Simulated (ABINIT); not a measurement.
MgTl: phonon calculation (part 1 of 2)

The run: phonon calculation of MgTl (2 atoms in the cell). Method and program: Kohn-Sham DFT of a periodic cell, LDA, spin-orbit coupling, HGH LDA, no spin polarisation (ABINIT 10.8.3).

The structure derives from an entry of the Crystallography Open Database. The geometry was changed: volume scaled by 1.08.

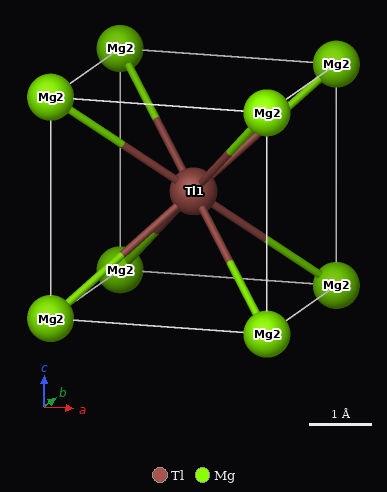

The structure as given in the input (ball-and-stick view of the cell of the calculation, seen slightly off an axis; atoms are numbered from 1 in the order of the input). An atom can appear more than once, as a periodic image.

Input file
```
# Datasets
ndtset 2

# Pseudopotentials
pp_dirpath "./"
pseudos "Tl.hgh, Mg.hgh"

# Structure
acell 3*1.0 Angstrom
rprim
     3.7222756407     0.0000000000     0.0000000000
     0.0000000000     3.7222756407     0.0000000000
     0.0000000000     0.0000000000     3.7222756407
ntypat 2
znucl 81 12
natom 2
typat 1 2
chkprim 0
chksymtnons 0
tolsym 1.0e-6
xred
            1/2            1/2            1/2
            0.0            0.0            0.0

# Plane-wave basis
ecut 14.0

# k points
ngkpt 8 8 8
nshiftk 1
shiftk 0.0 0.0 0.0

# Exchange and correlation
ixc 7

# Bands and occupations
nband 18
occopt 3
tsmear 0.136 eV

# Spin
nspinor 2
nspden 1
so_psp 2*1

# SCF cycle
nstep 80

# Output
prteig 0
prtebands 0
prtwf 0
prtden 0
prtpot 0

# Dataset 1: ground state
kptopt1 1
tolvrs1 1.0e-15
prtwf1 1
tolwfr1 1.0e-14
nbdbuf1 4
nline1 6

# Dataset 2: response at q = 0 to atomic displacements
rfphon2 1
rfatpol2 1 2
rfdir2 1 1 1
getwfk2 1
kptopt2 2
nqpt2 1
qpt2 0.0 0.0 0.0
tolvrs2 1.0e-8
```

File mrgddb.in
```
merged_DDB
MgTl
2
runo_DS1_DDB
runo_DS2_DDB
```

File anaddb.abi
```
ddb_filepath "merged_DDB"
output_file "anaddb.abo"
outdata_prefix "ana"
asr 1
chneut 0
dipdip 0
dieflag 0
enunit 0
eivec 1
nph1l 1
qph1l 0.0 0.0 0.0 1.0
```

Run as:
```bash
abinit run.abi > log 2>&1
mrgddb < mrgddb.in > mrgddb.log 2>&1
anaddb anaddb.abi > anaddb.log 2>&1
```

Log
```
.Version 10.8.3 of ABINIT
 DATASET    1 : space group Pm -3 m (#221); Bravais cP (primitive cubic)
================================================================================
 Values of the parameters that define the memory need for DATASET  1.
     intxc =       0    ionmov =       0      iscf =       7    lmnmax =       9
     lnmax =       9     mgfft =      24  mpssoang =       5    mqgrid =    3001
     natom =       2  nloc_mem =       1    nspden =       1   nspinor =       2
    nsppol =       1      nsym =      48    n1xccc =       0    ntypat =       2
    occopt =       3   xclevel =       1
       mpw =         912          nfft =       13824          nkpt =          35
================================================================================
================================================================================

 DATASET    2 : space group Pm -3 m (#221); Bravais cP (primitive cubic)
================================================================================
 Values of the parameters that define the memory need for DATASET  2 (RF).
     intxc =       0      iscf =       7    lmnmax =       9     lnmax =       9
     mgfft =      24  mpssoang =       5    mqgrid =    3001     natom =       2
  nloc_mem =       1    nspden =       1   nspinor =       2    nsppol =       1
      nsym =      48    n1xccc =       0    ntypat =       2    occopt =       3
   xclevel =       1
      nfft =       13824          nkpt =         260
================================================================================
================================================================================

--------------------------------------------------------------------------------
------------- Echo of variables that govern the present computation ------------
--------------------------------------------------------------------------------
 -outvars: echo values of preprocessed input variables --------
            acell      1.8897261259E+00  1.8897261259E+00  1.8897261259E+00 Bohr
              amu      2.04383300E+02  2.43050000E+01
          chkprim           0
      chksymtnons           0
             ecut      1.40000000E+01 Hartree
           getwfk1          0
           getwfk2          1
                       outvar_i_n : Printing only first  50 k-points.
              ixc           7
           jdtset        1    2
                       outvar_i_n : Printing only first  50 k-points.
           kptopt1          1
           kptopt2          2
         kptrlatt        8    0    0      0    8    0      0    0    8
          kptrlen      5.62726522E+01
            natom           2
            nband1         18
            nband2         18
           nbdbuf           4
           ndtset           2
            ngfft          24      24      24
             nkpt1         35
             nkpt2        260
            nline1          6
            nline2          4
             nqpt1          0
             nqpt2          1
          nspinor           2
            nstep          80
             nsym          48
           ntypat           2
                       prtocc : prtvol=0, do not print more k-points.
           occopt           3
        optdriver1          0
        optdriver2          1
           prtden           0
        prtebands           0
           prteig           0
            prtwf1          1
            prtwf2          0
           rfphon1          0
           rfphon2          1
            rprim      3.7222756407E+00  0.0000000000E+00  0.0000000000E+00
                       0.0000000000E+00  3.7222756407E+00  0.0000000000E+00
                       0.0000000000E+00  0.0000000000E+00  3.7222756407E+00
          spgroup         221
           tolsym      1.00000000E-06
           tolvrs1     1.00000000E-15
           tolvrs2     1.00000000E-08
           tolwfr1     1.00000000E-14
           tolwfr2     0.00000000E+00
           tsmear      4.99790782E-03 Hartree
            typat      1  2
                       outvars : Printing only first  50 k-points.
           xangst      1.8611378204E+00  1.8611378204E+00  1.8611378204E+00
                       0.0000000000E+00  0.0000000000E+00  0.0000000000E+00
            xcart      3.5170407630E+00  3.5170407630E+00  3.5170407630E+00
                       0.0000000000E+00  0.0000000000E+00  0.0000000000E+00
             xred      5.0000000000E-01  5.0000000000E-01  5.0000000000E-01
                       0.0000000000E+00  0.0000000000E+00  0.0000000000E+00
            znucl       81.00000   12.00000

================================================================================

 chkinp: Checking input parameters for consistency, jdtset=   1.

 chkinp: Checking input parameters for consistency, jdtset=   2.

================================================================================
== DATASET  1 ==================================================================

--- !DatasetInfo
iteration_state: {dtset: 1, }
dimensions: {natom: 2, nkpt: 35, mband: 18, nsppol: 1, nspinor: 2, nspden: 1, mpw: 912, }
cutoff_energies: {ecut:  14.0, pawecutdg:  -1.0, }
electrons: {nelect:   5.00000000E+00, charge:   0.00000000E+00, occopt:   3.00000000E+00, tsmear:   4.99790782E-03, }
meta: {optdriver: 0, ionmov: 0, optcell: 0, iscf: 7, paral_kgb: 0, }
...

 Exchange-correlation functional for the present dataset will be:
  LDA: Perdew-Wang 92 LSD fit to Ceperley-Alder data - ixc=7
  J.P.Perdew and Y.Wang, PRB 45, 13244 (1992)

 Real(R)+Recip(G) space primitive vectors, cartesian coordinates (Bohr,Bohr^-1):
 R(1)=  7.0340815  0.0000000  0.0000000  G(1)=  0.1421650  0.0000000  0.0000000
 R(2)=  0.0000000  7.0340815  0.0000000  G(2)=  0.0000000  0.1421650  0.0000000
 R(3)=  0.0000000  0.0000000  7.0340815  G(3)=  0.0000000  0.0000000  0.1421650
 Unit cell volume ucvol=  3.4803442E+02 bohr^3
 Angles (23,13,12)=  9.00000000E+01  9.00000000E+01  9.00000000E+01 degrees

 getcut: wavevector=  0.0000  0.0000  0.0000  ngfft=  24  24  24
         ecut(hartree)=     14.000   => boxcut(ratio)=   2.02570

--- Pseudopotential description ------------------------------------------------
- pspini: atom type   1  psp file is ./Tl.hgh
  81.00000   3.00000     10605                znucl, zion, pspdat
    3    1    2    0      2001   0.00000      pspcod,pspxc,lmax,lloc,mmax,r2well

 pspatm : COMMENT -
  the projectors are not normalized,
  so that the KB energies are not consistent with
  definition in PRB44, 8503 (1991).
  However, this does not influence the results obtained hereafter.

- pspini: atom type   2  psp file is ./Mg.hgh
  12.00000   2.00000     10605                znucl, zion, pspdat
    3    1    1    0      2001   0.00000      pspcod,pspxc,lmax,lloc,mmax,r2well

 pspatm : COMMENT -
  the projectors are not normalized,
  so that the KB energies are not consistent with
  definition in PRB44, 8503 (1991).
  However, this does not influence the results obtained hereafter.

  -2.26963728E+01                                ecore*ucvol(ha*bohr**3)
--------------------------------------------------------------------------------

================================================================================

--- !BeginCycle
iteration_state: {dtset: 1, }
solver: {iscf: 7, nstep: 80, nline: 6, wfoptalg: 0, }
tolerances: {tolwfr: 1.00E-14, tolvrs: 1.00E-15, }
...

     iter   Etot(hartree)      deltaE(h)  residm     vres2
 ETOT  1  -3.0711990707368    -3.071E+00 3.698E-03 2.551E+01
 ETOT  2  -3.0827078721240    -1.151E-02 1.645E-06 2.129E+00
 ETOT  3  -3.0835739026895    -8.660E-04 5.140E-05 3.661E-03
 ETOT  4  -3.0835749258217    -1.023E-06 4.540E-08 8.307E-05
 ETOT  5  -3.0835749529925    -2.717E-08 1.288E-09 2.075E-06
 ETOT  6  -3.0835749536644    -6.720E-10 4.498E-11 1.112E-08
 ETOT  7  -3.0835749536672    -2.738E-12 1.258E-13 8.717E-11
 ETOT  8  -3.0835749536672     1.954E-14 9.966E-15 6.131E-13
 ETOT  9  -3.0835749536672    -4.130E-14 9.964E-15 1.011E-14
 ETOT 10  -3.0835749536672     1.066E-14 9.957E-15 1.043E-16

 At SCF step   10  max residual=  9.96E-15 < tolwfr=  1.00E-14 AND vres2   =  1.04E-16 < tolvrs=  1.00E-15 =>converged.

 Cartesian components of stress tensor (hartree/bohr^3)
  sigma(1 1)=  2.09343929E-04  sigma(3 2)=  0.00000000E+00
  sigma(2 2)=  2.09343929E-04  sigma(3 1)=  0.00000000E+00
  sigma(3 3)=  2.09343929E-04  sigma(2 1)=  0.00000000E+00

--- !ResultsGS
iteration_state: {dtset: 1, }
comment   : Summary of ground state results
lattice_vectors:
- [  7.0340815,   0.0000000,   0.0000000, ]
- [  0.0000000,   7.0340815,   0.0000000, ]
- [  0.0000000,   0.0000000,   7.0340815, ]
lattice_lengths: [   7.03408,    7.03408,    7.03408, ]
lattice_angles: [ 90.000,  90.000,  90.000, ] # degrees, (23, 13, 12)
lattice_volume:   3.4803442E+02
convergence: {deltae:  1.066E-14, res2:  1.043E-16, residm:  9.957E-15, diffor: null, }
etotal    :  -3.08357495E+00
entropy   :   0.00000000E+00
fermie    :   1.41112184E-01
cartesian_stress_tensor: # hartree/bohr^3
- [  2.09343929E-04,   0.00000000E+00,   0.00000000E+00, ]
- [  0.00000000E+00,   2.09343929E-04,   0.00000000E+00, ]
- [  0.00000000E+00,   0.00000000E+00,   2.09343929E-04, ]
pressure_GPa:  -6.1591E+00
xred      :
- [  5.0000E-01,   5.0000E-01,   5.0000E-01, Tl]
- [  0.0000E+00,   0.0000E+00,   0.0000E+00, Mg]
cartesian_forces: # hartree/bohr
- [ -0.00000000E+00,  -0.00000000E+00,  -0.00000000E+00, ]
- [ -0.00000000E+00,  -0.00000000E+00,  -0.00000000E+00, ]
force_length_stats: {min:   0.00000000E+00, max:   0.00000000E+00, mean:   0.00000000E+00, }
...

 Integrated electronic density in atomic spheres:
 ------------------------------------------------
 Atom  Sphere_radius  Integrated_density
    1        2.00000          0.77118626
    2        2.00000          0.29562576
================================================================================

 ----iterations are completed or convergence reached----

 Mean square residual over all n,k,spin=   51.315E-16; max=  99.568E-16
 reduced coordinates (array xred) for    2 atoms
       0.500000000000      0.500000000000      0.500000000000
       0.000000000000      0.000000000000      0.000000000000
 rms dE/dt=  0.0000E+00; max dE/dt=  0.0000E+00; dE/dt below (all hartree)
    1       0.000000000000      0.000000000000      0.000000000000
    2       0.000000000000      0.000000000000      0.000000000000

 cartesian coordinates (angstrom) at end:
    1      1.86113782035000     1.86113782035000     1.86113782035000
    2      0.00000000000000     0.00000000000000     0.00000000000000

 cartesian forces (hartree/bohr) at end:
    1     -0.00000000000000    -0.00000000000000    -0.00000000000000
    2     -0.00000000000000    -0.00000000000000    -0.00000000000000
 frms,max,avg= 0.0000000E+00 0.0000000E+00   0.000E+00  0.000E+00  0.000E+00 h/b

 cartesian forces (eV/Angstrom) at end:
    1     -0.00000000000000    -0.00000000000000    -0.00000000000000
    2     -0.00000000000000    -0.00000000000000    -0.00000000000000
 frms,max,avg= 0.0000000E+00 0.0000000E+00   0.000E+00  0.000E+00  0.000E+00 e/A
 length scales=  1.889726125908  1.889726125908  1.889726125908 bohr
              =  1.000000000000  1.000000000000  1.000000000000 angstroms
 Fermi (or HOMO) energy (hartree) =   0.14111   Average Vxc (hartree)=  -0.28134
 Eigenvalues (hartree) for nkpt=  35  k points:
 kpt#   1, nband= 18, wtk=  0.00195, kpt=  0.0000  0.0000  0.0000 (reduced coord)
  -0.19151   -0.19151    0.20096    0.20096    0.24506    0.24506    0.24506    0.24506
   0.25202    0.25202    0.33345    0.33345    0.33345    0.33345    0.56283    0.56283
   0.62725    0.62725
      occupation numbers for kpt#   1
   1.00000    1.00000    0.00001    0.00001    0.00000    0.00000    0.00000    0.00000
   0.00000    0.00000    0.00000    0.00000    0.00000    0.00000    0.00000    0.00000
   0.00000    0.00000
 prteigrs : prtvol=0 or 1, do not print more k-points.
```

Cost: the LDA phonon run with spin-orbit coupling behind this took 64 s of wall time on one thread of Intel Xeon 6975P-C (Granite Rapids). The host was shared with other jobs.
